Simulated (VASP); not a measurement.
# Which axis? Three views of BiTeI

BiTeI (space group P3m1, No. 156); a = 4.336 Å and c = 6.853 Å. The picture shows the structure after relaxing cell and atoms with PBEsol in VASP.

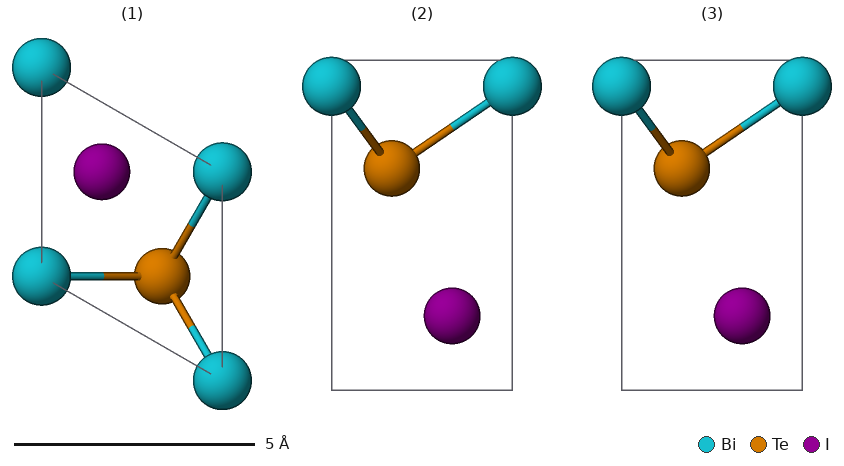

## Exercises

1. Which panel looks down c?

## Answers

1. Panel (1). Down c the outline of a hexagonal cell is a rhombus with angles of 60° and 120°, 4.34 Å on a side. The other two show rectangles of 3.75 by 6.85 Å, since a and b make an angle of 120° and so one of them is seen foreshortened.

Atoms that lie behind one another merge in such a view: the 6 balls drawn show at 4 places down a, 4 places down b and 6 places down c.

The run (VASP, cell relaxation, PBEsol, BiTeI, 3 atoms, k-mesh 6×6×4, cutoff 240 eV) took 1.9 min on 2 MPI ranks of AMD EPYC 7R43 (Zen 3), shared host.
